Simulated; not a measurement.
# Nb_Si (+1) in a 72-atom cell of SiO2 (P3_121), part 2 of 2

Wanted: the geometry of Nb_Si at charge +1 in SiO2 (P3_121), and the states that it brings. We take a cell of 72 host atoms with 1 Si taken out and 1 Nb put in.

Plane-wave PAW DFT, r2SCAN; relaxation and single points of a defect supercell at fixed charge in a uniform background.

So far: Set-up; Relaxation, r2SCAN.

## (3) Single point

Level of this step: plane-wave PAW DFT, r2SCAN; single point of a charged defect supercell on the structure relaxed with r2SCAN; PAW set soft_1.

The relaxed structure is kept and the sampling changed to a 2×2×2 shifted mesh. This run also reports how far each state near the gap is spread.

The sampling is now a 2×2×2 shifted mesh.

Input file qp1.point/input.yaml:

```yaml
crystal:
  checkpoint: "../qp1.relax.run"
  host: checkpoint
total_charge: 1
basis:
  ecutwfc: 500
  xc_grid: 2
hamiltonian:
  xc: r2scan
  pseudopotentials: { kind: paw, paw: { folder: soft_1 } }
kpoints:
  mp_grid: { grid: [2, 2, 2], shift: [0.5, 0.5, 0.5] }
scf:
  occupations: { method: fermi_dirac, width: 0.01 }
  max_iter: 80
output:
  forces: true
  eigenvalues: true
  charged_corrections:
    epsilon: [2.49, 2.49, 2.52]
    static_epsilon: [4.64, 4.64, 4.86]
    defect_position: [0.265514, 0.265514, 0.5]
  eigenstates: { localisation: true }
  populations: true
checkpoint:
  read: "../qp1.relax.run"
  write: "../qp1.point.run"
  compress: false
  write_wavefunctions: false
  write_every: 100000
```

Launch:

```bash
$ dft run input.yaml --threads 4 --pin off --max-ram 15073MiB --backend cpu --events-out ev --progress --plain --runs-dir out
```

Numbers of over 12 decimals in the logs are rounded to 6 here.

What it wrote:

```text
[...]
crystal.checkpoint: the structure is that of <dir>, a `relax` run, at its step 6: its result, under r2scan at a charge of 1 e; 72 atoms read, 0 with a starting moment; crystal.structure_sha256 for this input is
[...]
Crystal: 72 atoms, lattice volume = 908.797 Å³
Basis set: ecut = 500 eV, 23025 PW (Γ), exchange–correlation on 144×144×160 points (8 copies of the dense FFT grid, shifted against one another)
Bands: 268, of which v1, the nominal top of the filled ones, is band 196 counted from 1 (195 counted from 0)
Symmetry: 1 space group operations
[...]
k-points: 4 of 8 (time reversal used)
[...]
Stability of the state it starts from, as read at its close in the unpolarized treatment: not read negative (Ritz values of 1 − χ₀K, real part plus size of imaginary part, from 0.95 to 1.2, by its mixing steps under no symmetry)
[...]
SCF iter   4: F=-46650.894865 eV  HF=-46650.894865 eV  |F-HF|=6.30e-9  |Δ(HF+E_count)|=   6.71e-8  Δρ=2.47e-6  dr2=5.50e-8  dr2_τ=6.75e-9  ethr=2.55e-11  ⟨swp⟩=7.0  Hψ=5199  notcnv=0
SCF 1 converged in 4 iterations: F = -46650.894865 eV  dr2 = 5.50e-8
[...]
SCF converged after 4 iterations
Free energy (F): -46650.894865 eV
[...]
Internal energy: -46650.894865 eV  (E = F + TS)
E sigma→0 (E₀):  -46650.894865 eV
Fermi energy:    4.589197 eV
[...]
--- Forces (eV/Å), atoms counted from 1 ---
  atom   1  Si    -0.00065755    -0.00139233    -0.00068179
  atom   2  Si    -0.00231530    -0.00113060    -0.00143854
  [... 1 atom left out ...]
  atom   4  O      0.00871515    -0.00197570     0.01033672
  [... 4 atoms left out ...]
  atom   9  O      0.00701070    -0.00214079    -0.00412255
  atom  10  Nb    -0.00799087    -0.01141892    -0.00054135
  [... 1 atom left out ...]
  atom  12  Si     0.00034732    -0.00233769     0.00254640
  [... 1 atom left out ...]
  atom  14  O     -0.00397968     0.00457246     0.00414128
  [... 1 atom left out ...]
  atom  16  O     -0.00517640     0.00633747    -0.01118612
  [... 13 atoms left out ...]
  atom  30  Si    -0.00232284    -0.00128327     0.00543962
  [... 7 atoms left out ...]
  atom  38  Si     0.00007664    -0.00217834    -0.00508131
  [... 6 atoms left out ...]
  atom  45  O     -0.00080996    -0.00025240     0.00087294
  [... 27 atoms left out ...]
  max |Σ_I F_I| component: 8.30e-4 eV/Å
[...]
F Makov-Payne    = n/a  (the rows are of the electrons' constant alone; dft place-levels tells what screens the charge)
[...]
--- Band table (eV) ---
[...]
[... further k-points left out ...]
--- Löwdin populations: 72 sites ---
  site symbol       q [e]
     0     Si      2.1922
     1     Si      2.2105
  [... 1 atom left out ...]
     3      O      6.6325
  [... 4 atoms left out ...]
     8      O      6.6295
     9     Nb     11.1916
  [... 1 atom left out ...]
    11     Si      2.2106
  [... 1 atom left out ...]
    13      O      6.6294
  [... 1 atom left out ...]
    15      O      6.6325
  [... 13 atoms left out ...]
    29     Si      2.2110
  [... 7 atoms left out ...]
    37     Si      2.2110
  [... 6 atoms left out ...]
    44      O      6.7882
  [... 27 atoms left out ...]
  spilling = 0.013114 (of n_electrons = 392.000000)
```

The job ended after 39 s (4 threads of Intel Xeon 6975P-C (Granite Rapids), shared host; peak memory 5.6 GiB; 2.5 min of CPU time).

Under r2SCAN at a 2×2×2 shifted mesh the largest force component on this structure is 0.01 eV/Å.

States next to the filling edge at the first k-point, on the run's own zero (eigenstates.tsv). The participation number counts the atoms that a state is spread over, of 72; bands count from 0.

```csv
spin,band,energy (eV),occupation,participation,largest share on,share
both,190,2.120,2.00,34.3,O72,0.06
both,191,2.174,2.00,29.7,O23,0.08
both,192,2.202,2.00,29.9,O41,0.08
both,193,2.231,2.00,29.0,O53,0.06
both,194,2.255,2.00,34.4,O63,0.07
both,195,2.277,2.00,22.7,O67,0.10
both,196,6.895,0.00,2.4,Nb10,0.62
both,197,6.923,0.00,2.4,Nb10,0.62
both,198,8.302,0.00,2.9,Nb10,0.56
both,199,8.583,0.00,2.9,Nb10,0.56
both,200,8.694,0.00,3.0,Nb10,0.55
```

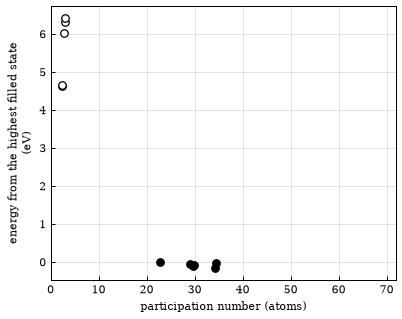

States next to the filling edge at the first k-point: energy against spread. Filled marks are occupied, open marks empty.

Under r2SCAN at the first k-point of a 2×2×2 shifted mesh, the highest filled state is spread over 23 of 72 atoms, and the lowest empty one, 4.62 eV above it, is spread over 2 of 72 atoms.

Valence electrons by atom (Löwdin), nearest atoms first, with the excess over far atoms of the same element, which can also hold differences between inequivalent host sites (the log counts sites from 0):

```csv
atom,distance from the centre (Å),electrons,excess
Nb10,0.12,11.192,-
O4,1.76,6.632,-0.154
O16,1.77,6.633,-0.154
O14,1.90,6.629,-0.157
O9,1.91,6.630,-0.157
Si2,3.19,2.211,0.017
Si12,3.20,2.211,0.017
Si30,3.29,2.211,0.017
```

## (4) Results

* charge: +1
* total moment: none, the run has no spin polarisation
* energy gained in the first finished relaxation of this state as set up: 11.29 eV, from the randomly displaced start
* largest displacement from the ideal sites: 0.30 Å
* neighbours of Nb10: O 1.83, O 1.83, O 1.84, O 1.84, Si 3.26, Si 3.26, Si 3.26, Si 3.26 Å
* move of Nb10 off its site: 0.12 Å
* highest filled state at the first k-point: spread over 23 of 72 atoms
* lowest empty state at the first k-point: 4.62 eV above it, spread over 2 of 72 atoms

**Reading.** At charge +1 the cell relaxes by 11.29 eV from its start (a figure that depends in part on that start) in its first finished relaxation; after the last one (r2SCAN) atoms stand up to 0.30 Å from the ideal sites; at the first k-point the highest filled state is spread over 23 of 72 atoms and the lowest empty one lies 4.62 eV above it. The energy fell by 11.285 eV from the randomly displaced start; against the sites as typed, O9 ends farthest off, by 0.30 Å, once the mean shift is taken out. What this leaves open: r2SCAN makes the gap too small and tends to spread out bound carriers.

[Logs are printed without paths, hosts, clocks, repeated set-up lines and the standing remarks that a program may print on its own settings, such as how far it seeks lower states.]

[Hosts, paths, dates, database ids (printed as entryN), source tags and the programs' standing remarks are cut or masked in the printed files.]

[A defect's name tells the site on which it was built; relaxed atoms can leave that site.]

[For some hosts the program warned that the k-mesh of the response run may be too coarse for force constants and the static dielectric constant; such warnings are not shown here.]
